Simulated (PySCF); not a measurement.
# C3H9BS: a look at the electrons, part 2 of 3

Aim: take C3H9BS and localise its valence orbitals, measure its response to a uniform field and pull one bond apart with RHF, UHF and CASSCF.

PySCF 2.14.0; Gaussian basis, gas phase. Earlier steps stand in the parts before.

## 4. Response to an electric field (TPSS/cc-pvdz)

input.py reads:

```python
import numpy as np
from pyscf import gto, scf, dft
from pyscf.scf import atom_ks, atom_hf
from scipy.linalg import block_diag

def solve(mol, dm0=None, hcore=None):
    mf = (dft.UKS if mol.spin else dft.RKS)(mol, xc='tpss')
    mf.grids.level = 3
    mf = mf.density_fit(auxbasis='def2-universal-jkfit')
    mf.conv_tol, mf.max_cycle = 1e-8, 80
    if hcore is not None:
        mf.get_hcore = lambda *args: hcore
    mf.kernel(dm0)
    if not mf.converged:
        mf = mf.newton().run(mf.mo_coeff, mf.mo_occ, max_cycle=30)
    assert mf.converged, 'SCF not converged'
    return mf

mol = gto.M(atom='''
B     -2.54944     0.68792     0.01387
S     -1.30661    -0.53472    -0.00555
C      0.25931     0.44002    -0.01771
C      1.46471    -0.48507     0.01330
C      2.76644     0.30788     0.00255
H     -2.25916     1.81936     0.01764
H     -3.65577     0.31918     0.02264
H      0.25886     1.04767    -0.92234
H      0.24631     1.09159     0.85546
H      1.41538    -1.10577     0.90955
H      1.42705    -1.14934    -0.85174
H      2.82322     0.96344     0.86885
H      2.83565     0.91888    -0.89481
H      3.61874    -0.36615     0.02549
''', basis='cc-pvdz', charge=0, spin=0, verbose=4)
field = np.array([-0.0, -0.004, -0.0])  # atomic units
mol.set_common_orig(mol.atom_charges() @ mol.atom_coords() / mol.atom_charges().sum())
mf = solve(mol)
out = dict(dm0=mf.make_rdm1(), d0=mf.dip_moment(unit='AU'), e0=mf.e_tot)
for name, sign in (('p', 1), ('m', -1)):
    h = mf.get_hcore() + sign * np.einsum('x,xij->ij', field, mol.intor('int1e_r'))
    mi = solve(mol, mf.make_rdm1(), h)
    out.update({'dm' + name: mi.make_rdm1(), 'd' + name: mi.dip_moment(unit='AU'), 'e' + name: mi.e_tot})
# spherically averaged free atoms, for the promolecule
atm = atom_ks.get_atm_nrks(mol, xc='tpss')
pro = block_diag(*[(atm[a[0]][2] * atm[a[0]][3]) @ atm[a[0]][2].T for a in mol._atom])
np.savez('result.npz', pro=pro, **out)
```

Command:

```
$ OMP_NUM_THREADS=1 python input.py
```

Output:

```text
[ENV] PYSCF_TMPDIR <dir>
[ENV] PYSCF_MAX_MEMORY 1375
[INPUT] verbose = 4
[INPUT] num. atoms = 14
[INPUT] num. electrons = 48
[INPUT] charge = 0
[INPUT] spin (= nelec alpha-beta = 2S) = 0
[INPUT] symmetry False subgroup None
[INPUT] Mole.unit = angstrom
[INPUT] Symbol           X                Y                Z      unit          X                Y                Z       unit  Magmom
[INPUT]  1 B     -2.549440000000   0.687920000000   0.013870000000 AA   -4.817743371011   1.299980395611   0.026210501348 Bohr   0.0
[INPUT]  2 S     -1.306610000000  -0.534720000000  -0.005550000000 AA   -2.469135051618  -1.010474353327  -0.010487979991 Bohr   0.0
[INPUT]  3 C      0.259310000000   0.440020000000  -0.017710000000 AA    0.490024881361   0.831517289331  -0.033467049666 Bohr   0.0
[INPUT]  4 C      1.464710000000  -0.485070000000   0.013300000000 AA    2.767900751912  -0.916649451243   0.025133357457 Bohr   0.0
[INPUT]  5 C      2.766440000000   0.307880000000   0.002550000000 AA    5.227813940042   0.581808879231   0.004818801618 Bohr   0.0
[INPUT]  6 H     -2.259160000000   1.819360000000   0.017640000000 AA   -4.269193671572   3.438092121989   0.033334768837 Bohr   0.0
[INPUT]  7 H     -3.655770000000   0.319180000000   0.022640000000 AA   -6.908404074401   0.603162784439   0.042783399460 Bohr   0.0
[INPUT]  8 H      0.258860000000   1.047670000000  -0.922340000000 AA    0.489174504605   1.979809368923  -1.742969993731 Bohr   0.0
[INPUT]  9 H      0.246310000000   1.091590000000   0.855460000000 AA    0.465458441742   2.062806140314   1.616585110520 Bohr   0.0
[INPUT] 10 H      1.415380000000  -1.105770000000   0.909550000000 AA    2.674680562187  -2.089602456760   1.718800396598 Bohr   0.0
[INPUT] 11 H      1.427050000000  -1.149340000000  -0.851740000000 AA    2.696733666061  -2.171937824008  -1.609555329337 Bohr   0.0
[INPUT] 12 H      2.823220000000   0.963440000000   0.868850000000 AA    5.335112589395   1.820637737451   1.641888543328 Bohr   0.0
[INPUT] 13 H      2.835650000000   0.918880000000  -0.894810000000 AA    5.358601885123   1.736431541340  -1.690945833522 Bohr   0.0
[INPUT] 14 H      3.618740000000  -0.366150000000   0.025490000000 AA    6.838427516009  -0.691923220509   0.048169118915 Bohr   0.0

nuclear repulsion = 211.177635638918
number of shells = 52
number of NR pGTOs = 208
number of NR cGTOs = 119
basis = cc-pvdz
ecp = {}

******** <class 'pyscf.df.df_jk.DFRKS'> ********
method = DFRKS
initial guess = minao
damping factor = 0
level_shift factor = 0
DIIS = <class 'pyscf.scf.diis.CDIIS'>
diis_start_cycle = 1
diis_space = 8
diis_damp = 0
SCF conv_tol = 1e-08
SCF conv_tol_grad = None
SCF max_cycles = 80
direct_scf = False
XC library pyscf.dft.libxc version 7.0.0
    S. Lehtola, C. Steigemann, M. J.T. Oliveira, and M. A.L. Marques.,  SoftwareX 7, 1–5 (2018)
XC functionals = tpss
    J. Tao, J. P. Perdew, V. N. Staroverov, and G. E. Scuseria.,  Phys. Rev. Lett. 91, 146401 (2003)
    J. P. Perdew, J. Tao, V. N. Staroverov, and G. E. Scuseria.,  J. Chem. Phys. 120, 6898 (2004)
    J. Tao, J. P. Perdew, V. N. Staroverov, and G. E. Scuseria.,  Phys. Rev. Lett. 91, 146401 (2003)
    J. P. Perdew, J. Tao, V. N. Staroverov, and G. E. Scuseria.,  J. Chem. Phys. 120, 6898 (2004)
radial grids:
    Treutler-Ahlrichs [JCP 102, 346 (1995); DOI:10.1063/1.469408] (M4) radial grids

becke partition: Becke, JCP 88, 2547 (1988); DOI:10.1063/1.454033
pruning grids: <function nwchem_prune at 0x7f596c58b600>
grids dens level: 3
symmetrized grids: False
atomic radii adjust function: <function treutler_atomic_radii_adjust at 0x7f596c58bba0>
small_rho_cutoff = 0
Set gradient conv threshold to 0.0001
Initial guess from minao.
tot grids = 163552
init E= -542.937910565783
  HOMO = -0.304898537770805  LUMO = -0.127991143758564  gap/eV = 4.81390
cycle= 1 E= -542.801183209669  delta_E= 0.137  |g|= 0.398  |ddm|= 3.33
  HOMO = -0.218852833344741  LUMO = -0.024341074127562  gap/eV = 5.29293
cycle= 2 E= -542.770076193484  delta_E= 0.0311  |g|= 0.526  |ddm|= 0.939
  HOMO = -0.231630614388204  LUMO = -0.052166025374865  gap/eV = 4.88348
cycle= 3 E= -542.85001543654  delta_E= -0.0799  |g|= 0.0699  |ddm|= 0.538
  HOMO = -0.24556382052808  LUMO = -0.0598936316180008  gap/eV = 5.05234
cycle= 4 E= -542.851358363492  delta_E= -0.00134  |g|= 0.0278  |ddm|= 0.114
  HOMO = -0.242694316086606  LUMO = -0.0602300071693174  gap/eV = 4.96511
cycle= 5 E= -542.851587124335  delta_E= -0.000229  |g|= 0.00966  |ddm|= 0.038
  HOMO = -0.242396123637938  LUMO = -0.0591162752807635  gap/eV = 4.98730
cycle= 6 E= -542.85161608089  delta_E= -2.9e-05  |g|= 0.0027  |ddm|= 0.0119
  HOMO = -0.242525278705056  LUMO = -0.0593352242563325  gap/eV = 4.98486
cycle= 7 E= -542.85161833595  delta_E= -2.26e-06  |g|= 0.00096  |ddm|= 0.00331
  HOMO = -0.242570119299797  LUMO = -0.0593221573459366  gap/eV = 4.98643
cycle= 8 E= -542.851618591722  delta_E= -2.56e-07  |g|= 0.000179  |ddm|= 0.00104
  HOMO = -0.242549437128793  LUMO = -0.0593195528631476  gap/eV = 4.98594
cycle= 9 E= -542.851618601435  delta_E= -9.71e-09  |g|= 4.42e-05  |ddm|= 0.000212
  HOMO = -0.242552576418509  LUMO = -0.0593208708780129  gap/eV = 4.98599
Extra cycle  E= -542.851618601103  delta_E= 3.32e-10  |g|= 5.65e-05  |ddm|= 0.000112
converged SCF energy = -542.851618601103
Dipole moment(X, Y, Z, A.U.):  0.76696,  0.18819, -0.00443

******** <class 'pyscf.df.df_jk.DFRKS'> ********
method = DFRKS
initial guess = minao
damping factor = 0
level_shift factor = 0
DIIS = <class 'pyscf.scf.diis.CDIIS'>
diis_start_cycle = 1
diis_space = 8
diis_damp = 0
SCF conv_tol = 1e-08
SCF conv_tol_grad = None
SCF max_cycles = 80
direct_scf = False
XC library pyscf.dft.libxc version 7.0.0
    S. Lehtola, C. Steigemann, M. J.T. Oliveira, and M. A.L. Marques.,  SoftwareX 7, 1–5 (2018)
XC functionals = tpss
    J. Tao, J. P. Perdew, V. N. Staroverov, and G. E. Scuseria.,  Phys. Rev. Lett. 91, 146401 (2003)
    J. P. Perdew, J. Tao, V. N. Staroverov, and G. E. Scuseria.,  J. Chem. Phys. 120, 6898 (2004)
    J. Tao, J. P. Perdew, V. N. Staroverov, and G. E. Scuseria.,  Phys. Rev. Lett. 91, 146401 (2003)
    J. P. Perdew, J. Tao, V. N. Staroverov, and G. E. Scuseria.,  J. Chem. Phys. 120, 6898 (2004)
radial grids:
    Treutler-Ahlrichs [JCP 102, 346 (1995); DOI:10.1063/1.469408] (M4) radial grids

becke partition: Becke, JCP 88, 2547 (1988); DOI:10.1063/1.454033
pruning grids: <function nwchem_prune at 0x7f596c58b600>
grids dens level: 3
symmetrized grids: False
atomic radii adjust function: <function treutler_atomic_radii_adjust at 0x7f596c58bba0>
small_rho_cutoff = 0
Overwritten attributes  get_hcore  of <class 'pyscf.df.df_jk.DFRKS'>
Set gradient conv threshold to 0.0001
tot grids = 163552
init E= -542.850865854507
  HOMO = -0.241037634837679  LUMO = -0.0629451505004877  gap/eV = 4.84614
cycle= 1 E= -542.850839633789  delta_E= 2.62e-05  |g|= 0.0367  |ddm|= 0.162
  HOMO = -0.247387904864814  LUMO = -0.0609645255400242  gap/eV = 5.07284
cycle= 2 E= -542.849744960729  delta_E= 0.00109  |g|= 0.067  |ddm|= 0.13
  HOMO = -0.243141977101918  LUMO = -0.0627560382908214  gap/eV = 4.90855
cycle= 3 E= -542.851337002282  delta_E= -0.00159  |g|= 0.00626  |ddm|= 0.0783
  HOMO = -0.243235583897239  LUMO = -0.0623838973121442  gap/eV = 4.92123
cycle= 4 E= -542.851349955757  delta_E= -1.3e-05  |g|= 0.00175  |ddm|= 0.00899
  HOMO = -0.243219940075601  LUMO = -0.0624556784069377  gap/eV = 4.91885
cycle= 5 E= -542.851350916199  delta_E= -9.6e-07  |g|= 0.000375  |ddm|= 0.00199
  HOMO = -0.243216850006807  LUMO = -0.0624704067852524  gap/eV = 4.91836
cycle= 6 E= -542.85135095522  delta_E= -3.9e-08  |g|= 6.42e-05  |ddm|= 0.000386
  HOMO = -0.243214944764764  LUMO = -0.0624679154959855  gap/eV = 4.91838
cycle= 7 E= -542.851350956172  delta_E= -9.52e-10  |g|= 2.27e-05  |ddm|= 7.02e-05
  HOMO = -0.243214317272063  LUMO = -0.062466353657594  gap/eV = 4.91840
Extra cycle  E= -542.851350956012  delta_E= 1.6e-10  |g|= 3.34e-05  |ddm|= 5.09e-05
converged SCF energy = -542.851350956012
Dipole moment(X, Y, Z, A.U.):  0.78896, -0.05470, -0.00480

******** <class 'pyscf.df.df_jk.DFRKS'> ********
method = DFRKS
initial guess = minao
damping factor = 0
level_shift factor = 0
DIIS = <class 'pyscf.scf.diis.CDIIS'>
diis_start_cycle = 1
diis_space = 8
diis_damp = 0
SCF conv_tol = 1e-08
...
damping factor = 0
level_shift factor = 0
diis_start_cycle = 1
diis_space = 12
SCF conv_tol = 1e-09
SCF conv_tol_grad = None
SCF max_cycles = 50
direct_scf = True
direct_scf_tol = 1e-13
XC library pyscf.dft.libxc version 7.0.0
    S. Lehtola, C. Steigemann, M. J.T. Oliveira, and M. A.L. Marques.,  SoftwareX 7, 1–5 (2018)
XC functionals = tpss
    J. Tao, J. P. Perdew, V. N. Staroverov, and G. E. Scuseria.,  Phys. Rev. Lett. 91, 146401 (2003)
    J. P. Perdew, J. Tao, V. N. Staroverov, and G. E. Scuseria.,  J. Chem. Phys. 120, 6898 (2004)
    J. Tao, J. P. Perdew, V. N. Staroverov, and G. E. Scuseria.,  Phys. Rev. Lett. 91, 146401 (2003)
    J. P. Perdew, J. Tao, V. N. Staroverov, and G. E. Scuseria.,  J. Chem. Phys. 120, 6898 (2004)
radial grids:
    Treutler-Ahlrichs [JCP 102, 346 (1995); DOI:10.1063/1.469408] (M4) radial grids

becke partition: Becke, JCP 88, 2547 (1988); DOI:10.1063/1.454033
pruning grids: <function nwchem_prune at 0x7f596c58b600>
grids dens level: 3
symmetrized grids: False
atomic radii adjust function: <function treutler_atomic_radii_adjust at 0x7f596c58bba0>
User specified grid scheme (100, 434)
small_rho_cutoff = 0
Set gradient conv threshold to 3.16228e-05
tot grids = 24752
init E= 186.538971829052
cycle= 1 E= 186.538325458299  delta_E= -0.000646  |g|=    0  |ddm|= 0.046
cycle= 2 E= 186.53831454783  delta_E= -1.09e-05  |g|=    0  |ddm|= 0.0128
cycle= 3 E= 186.538313033664  delta_E= -1.51e-06  |g|=    0  |ddm|= 0.0046
cycle= 4 E= 186.538312821349  delta_E= -2.12e-07  |g|=    0  |ddm|= 0.00173
cycle= 5 E= 186.538312791622  delta_E= -2.97e-08  |g|=    0  |ddm|= 0.000646
cycle= 6 E= 186.538312787458  delta_E= -4.16e-09  |g|=    0  |ddm|= 0.000242
cycle= 7 E= 186.538312786827  delta_E= -6.31e-10  |g|=    0  |ddm|= 4.85e-05
Extra cycle  E= 186.538312786786  delta_E= -4.06e-11  |g|=    0  |ddm|= 2.39e-05
Atomic HF for atom  B  converged. SCF energy = 186.538312786786

******** <class 'pyscf.scf.atom_ks.AtomSphAverageRKS'> ********
method = AtomSphAverageRKS
initial guess = vsap
damping factor = 0
level_shift factor = 0
diis_start_cycle = 1
diis_space = 12
SCF conv_tol = 1e-09
SCF conv_tol_grad = None
SCF max_cycles = 50
direct_scf = True
direct_scf_tol = 1e-13
XC library pyscf.dft.libxc version 7.0.0
    S. Lehtola, C. Steigemann, M. J.T. Oliveira, and M. A.L. Marques.,  SoftwareX 7, 1–5 (2018)
XC functionals = tpss
    J. Tao, J. P. Perdew, V. N. Staroverov, and G. E. Scuseria.,  Phys. Rev. Lett. 91, 146401 (2003)
    J. P. Perdew, J. Tao, V. N. Staroverov, and G. E. Scuseria.,  J. Chem. Phys. 120, 6898 (2004)
    J. Tao, J. P. Perdew, V. N. Staroverov, and G. E. Scuseria.,  Phys. Rev. Lett. 91, 146401 (2003)
    J. P. Perdew, J. Tao, V. N. Staroverov, and G. E. Scuseria.,  J. Chem. Phys. 120, 6898 (2004)
radial grids:
    Treutler-Ahlrichs [JCP 102, 346 (1995); DOI:10.1063/1.469408] (M4) radial grids

becke partition: Becke, JCP 88, 2547 (1988); DOI:10.1063/1.454033
pruning grids: <function nwchem_prune at 0x7f596c58b600>
grids dens level: 3
symmetrized grids: False
atomic radii adjust function: <function treutler_atomic_radii_adjust at 0x7f596c58bba0>
User specified grid scheme (100, 434)
small_rho_cutoff = 0
Set gradient conv threshold to 3.16228e-05
tot grids = 23744
init E= -186.904286234024
cycle= 1 E= -186.905344141905  delta_E= -0.00106  |g|=    0  |ddm|= 0.0723
cycle= 2 E= -186.905424733592  delta_E= -8.06e-05  |g|=    0  |ddm|= 0.0407
cycle= 3 E= -186.905462538906  delta_E= -3.78e-05  |g|=    0  |ddm|= 0.021
cycle= 4 E= -186.90546610211  delta_E= -3.56e-06  |g|=    0  |ddm|= 0.00892
cycle= 5 E= -186.905467900071  delta_E= -1.8e-06  |g|=    0  |ddm|= 0.00446
cycle= 6 E= -186.905468041656  delta_E= -1.42e-07  |g|=    0  |ddm|= 0.00178
cycle= 7 E= -186.905468113064  delta_E= -7.14e-08  |g|=    0  |ddm|= 0.000888
cycle= 8 E= -186.905468118689  delta_E= -5.62e-09  |g|=    0  |ddm|= 0.000354
cycle= 9 E= -186.905468121526  delta_E= -2.84e-09  |g|=    0  |ddm|= 0.000177
cycle= 10 E= -186.90546812175  delta_E= -2.24e-10  |g|=    0  |ddm|= 7.06e-05
Extra cycle  E= -186.90546812183  delta_E= -8.07e-11  |g|=    0  |ddm|= 4.24e-05
Atomic HF for atom  S  converged. SCF energy = -186.90546812183

******** <class 'pyscf.scf.atom_ks.AtomSphAverageRKS'> ********
method = AtomSphAverageRKS
initial guess = vsap
damping factor = 0
level_shift factor = 0
diis_start_cycle = 1
diis_space = 12
SCF conv_tol = 1e-09
SCF conv_tol_grad = None
SCF max_cycles = 50
direct_scf = True
direct_scf_tol = 1e-13
XC library pyscf.dft.libxc version 7.0.0
    S. Lehtola, C. Steigemann, M. J.T. Oliveira, and M. A.L. Marques.,  SoftwareX 7, 1–5 (2018)
XC functionals = tpss
    J. Tao, J. P. Perdew, V. N. Staroverov, and G. E. Scuseria.,  Phys. Rev. Lett. 91, 146401 (2003)
    J. P. Perdew, J. Tao, V. N. Staroverov, and G. E. Scuseria.,  J. Chem. Phys. 120, 6898 (2004)
    J. Tao, J. P. Perdew, V. N. Staroverov, and G. E. Scuseria.,  Phys. Rev. Lett. 91, 146401 (2003)
    J. P. Perdew, J. Tao, V. N. Staroverov, and G. E. Scuseria.,  J. Chem. Phys. 120, 6898 (2004)
radial grids:
    Treutler-Ahlrichs [JCP 102, 346 (1995); DOI:10.1063/1.469408] (M4) radial grids

becke partition: Becke, JCP 88, 2547 (1988); DOI:10.1063/1.454033
pruning grids: <function nwchem_prune at 0x7f596c58b600>
grids dens level: 3
symmetrized grids: False
atomic radii adjust function: <function treutler_atomic_radii_adjust at 0x7f596c58bba0>
User specified grid scheme (100, 434)
small_rho_cutoff = 0
Set gradient conv threshold to 3.16228e-05
tot grids = 24752
init E= 173.405652782536
cycle= 1 E= 173.390859984471  delta_E= -0.0148  |g|=    0  |ddm|= 0.454
cycle= 2 E= 173.386701354891  delta_E= -0.00416  |g|=    0  |ddm|= 0.232
cycle= 3 E= 173.385006293264  delta_E= -0.0017  |g|=    0  |ddm|= 0.116
cycle= 4 E= 173.384807919627  delta_E= -0.000198  |g|=    0  |ddm|= 0.0502
cycle= 5 E= 173.384729695561  delta_E= -7.82e-05  |g|=    0  |ddm|= 0.0251
cycle= 6 E= 173.38472018431  delta_E= -9.51e-06  |g|=    0  |ddm|= 0.011
cycle= 7 E= 173.384716461488  delta_E= -3.72e-06  |g|=    0  |ddm|= 0.00549
cycle= 8 E= 173.384716004761  delta_E= -4.57e-07  |g|=    0  |ddm|= 0.0024
cycle= 9 E= 173.384715826284  delta_E= -1.78e-07  |g|=    0  |ddm|= 0.0012
cycle= 10 E= 173.384715804344  delta_E= -2.19e-08  |g|=    0  |ddm|= 0.000527
cycle= 11 E= 173.384715795774  delta_E= -8.57e-09  |g|=    0  |ddm|= 0.000263
cycle= 12 E= 173.38471579472  delta_E= -1.05e-09  |g|=    0  |ddm|= 0.000115
cycle= 13 E= 173.384715794247  delta_E= -4.73e-10  |g|=    0  |ddm|= 3.49e-05
Extra cycle  E= 173.384715794238  delta_E= -8.64e-12  |g|=    0  |ddm|= 1.04e-05
Atomic HF for atom  C  converged. SCF energy = 173.384715794238

******** <class 'pyscf.scf.atom_ks.AtomSphAverageRKS'> ********
method = AtomSphAverageRKS
initial guess = vsap
damping factor = 0
level_shift factor = 0
diis_start_cycle = 1
diis_space = 12
SCF conv_tol = 1e-09
SCF conv_tol_grad = None
SCF max_cycles = 50
direct_scf = True
direct_scf_tol = 1e-13
XC library pyscf.dft.libxc version 7.0.0
    S. Lehtola, C. Steigemann, M. J.T. Oliveira, and M. A.L. Marques.,  SoftwareX 7, 1–5 (2018)
XC functionals = tpss
    J. Tao, J. P. Perdew, V. N. Staroverov, and G. E. Scuseria.,  Phys. Rev. Lett. 91, 146401 (2003)
    J. P. Perdew, J. Tao, V. N. Staroverov, and G. E. Scuseria.,  J. Chem. Phys. 120, 6898 (2004)
    J. Tao, J. P. Perdew, V. N. Staroverov, and G. E. Scuseria.,  Phys. Rev. Lett. 91, 146401 (2003)
    J. P. Perdew, J. Tao, V. N. Staroverov, and G. E. Scuseria.,  J. Chem. Phys. 120, 6898 (2004)
radial grids:
    Treutler-Ahlrichs [JCP 102, 346 (1995); DOI:10.1063/1.469408] (M4) radial grids

becke partition: Becke, JCP 88, 2547 (1988); DOI:10.1063/1.454033
pruning grids: <function nwchem_prune at 0x7f596c58b600>
grids dens level: 3
symmetrized grids: False
atomic radii adjust function: <function treutler_atomic_radii_adjust at 0x7f596c58bba0>
User specified grid scheme (100, 434)
small_rho_cutoff = 0
Set gradient conv threshold to 3.16228e-05
tot grids = 26240
init E= 210.730357419453
cycle= 1 E= 210.720280215396  delta_E= -0.0101  |g|=    0  |ddm|= 0.24
cycle= 2 E= 210.720275781536  delta_E= -4.43e-06  |g|=    0  |ddm|= 0.00514
cycle= 3 E= 210.720275762477  delta_E= -1.91e-08  |g|=    0  |ddm|= 0.000337
cycle= 4 E= 210.720275762397  delta_E= -8.01e-11  |g|=    0  |ddm|= 2.18e-05
Extra cycle  E= 210.720275762397  delta_E= -3.41e-13  |g|=    0  |ddm|= 1.42e-06
Atomic HF for atom  H  converged. SCF energy = 210.720275762397
```

Run time: 47 s. Hardware: 1 thread of Intel Xeon 6975P-C (Granite Rapids), shared host; peak memory 0.55 GiB.

The free atoms at the end serve only for the promolecule density; their printed energies are not used.

## 5. Post-processing

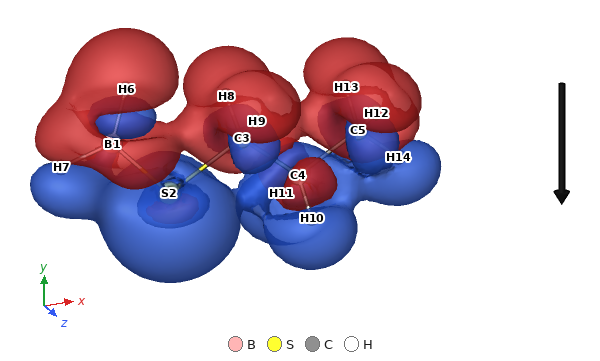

Change of the electron density in a uniform field of 0.21 V/Å along −y (arrow), surfaces at ±0.0008 e/Å³ (red: gain, blue: loss).

> What dipole is induced, and what polarisability does it imply?

The induced dipole is 0.62 D (along the field); α along this axis, from the fields in both directions, is 61 bohr³ (9.0 Å³).

> Which atoms gain and lose the most charge?

Electrons gather most on H6 (Hirshfeld charge changes by −0.009 e) and leave S2 most (+0.019 e); 0.065 electrons are displaced in all.

(Part 2 of 3 ends here.)
